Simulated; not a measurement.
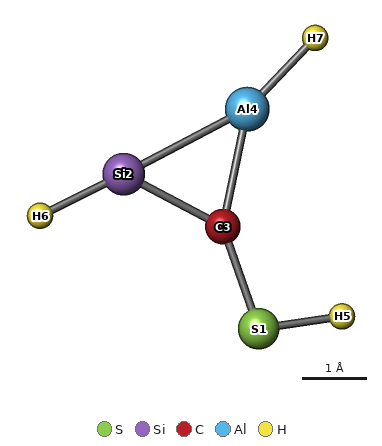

Fig. 1: The structure (ball-and-stick view, seen at a tilt; atoms are numbered from 1 in the order of the input). Sticks mark near contacts. Bond lengths as drawn: Al–C 1.91 Å, Al–H 1.58 Å, Al–Si 2.24 Å, C–S 1.71 Å, C–Si 1.78 Å, H–S 1.35 Å and H–Si 1.50 Å.

**Run report: CH3AlSSi, single-point calculation**

The run: single-point calculation of CH3AlSSi. Method and program: RHF-CCSD(T), frozen core/def2-TZVPP.

The geometry comes from this level: PBE0-D4/def2-TZVP.

Input
```yaml
crystal:
  periodic: [false, false, false]
  atoms:
    - {symbol: S, position_ang: [-1.999923, 0.154842, -0.584592]}
    - {symbol: Si, position_ang: [0.467408, -1.276303, 0.944178]}
    - {symbol: C, position_ang: [-0.398260, -0.080534, -0.043904]}
    - {symbol: Al, position_ang: [1.409603, 0.521298, 0.001530]}
    - {symbol: H, position_ang: [-1.853104, 1.292840, -1.290153]}
    - {symbol: H, position_ang: [-0.132208, -2.487692, 1.587961]}
    - {symbol: H, position_ang: [2.477713, 1.592560, -0.437674]}
basis:
  gaussian: {orbitals: def2-TZVPP}
correlation: {method: ccsd_t}
```

Run as:
```bash
dft run in.yaml --threads 2 --pin off --events-out ev --progress --plain --max-ram 4352MiB
```

What the program printed
```
Functional definition: HF
  name "HF"
  cite "Fock, Z. Phys. 61, 126 (1930) doi:10.1007/BF01340294"
  parent pbe
  exchange = exact_x
  correlation = 0
1169 factors; integrals over basis functions are off by at most 1.4e-3 eV
mean field evaluation 1: about -26335.7024 eV, gradient 3.1e1 eV
mean field evaluation 2: about -26336.0080 eV, gradient 3.1e1 eV
mean field evaluation 4: about -26339.1166 eV, gradient 4.8e0 eV
mean field evaluation 8: about -26339.2446 eV, gradient 3.8e-1 eV
mean field evaluation 16: about -26339.2462 eV, gradient 2.9e-6 eV
mean field -26339.24623349 eV, -967.9494456984 hartree, gradient 2.9e-6 eV, S^2 0.000000; 0 other end points of the search recorded, 0 dependent functions left out
16 core orbitals not correlated: weight in the atoms' cores, before any rotation towards them, 1.000 or more for the frozen orbitals, at most 0.000 for the correlated occupied ones
reference -26339.24623349 eV, -967.9494456984 hartree; 10, 10 occupied and 173, 173 virtual orbitals, 1169 factors
second order -14.24147640 eV of doubles, -0.00000000 eV of singles
cycle   1  -14.67349103 eV  change   -4.3e-1 eV  update   1.1e-1
cycle   2  -15.17462929 eV  change   -5.0e-1 eV  update   3.6e-2
cycle   3  -15.27841102 eV  change   -1.0e-1 eV  update   1.7e-2
cycle   4  -15.27163530 eV  change    6.8e-3 eV  update   4.6e-3
cycle   5  -15.27076713 eV  change    8.7e-4 eV  update   2.2e-3
cycle   6  -15.27044570 eV  change    3.2e-4 eV  update   7.2e-4
cycle   7  -15.27024712 eV  change    2.0e-4 eV  update   3.2e-4
cycle   8  -15.27029026 eV  change   -4.3e-5 eV  update   1.2e-4
cycle   9  -15.27032155 eV  change   -3.1e-5 eV  update   4.5e-5
cycle  10  -15.27030112 eV  change    2.0e-5 eV  update   1.9e-5
```

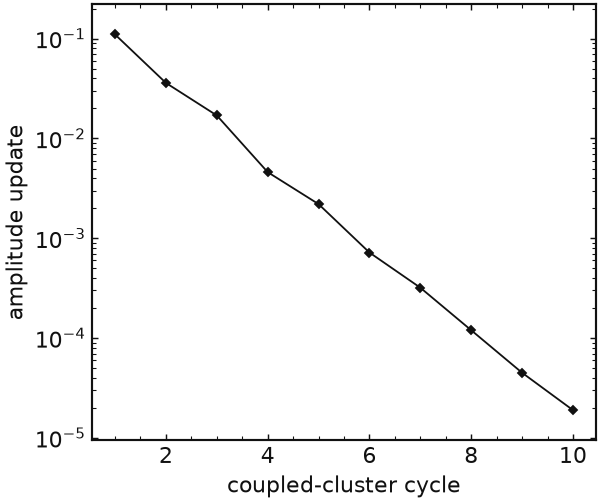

Fig. 2: Convergence of the coupled-cluster equations: amplitude update against the coupled-cluster cycle. The residual falls at every step.

```
perturbative correction -0.86929262 eV, -0.0319459144 hartree
Total energy: -26355.38582723 eV, -968.5425648285 hartree
```

Key numbers

- outcome: converged
- total energy: −26355.3858 eV
- mean-field energy: −26339.2462 eV
- CCSD correlation: −15.2703 eV
- (T) correction: −0.8693 eV
- T1 diagnostic: 0.016
- SCF solution under orbital rotations: stable
- hardware: 2 threads of Arm Neoverse V1, 23 GiB of memory available, shared host
- wall time: 46 s (CPU time 91 s)
- peak memory: 2.1 GiB
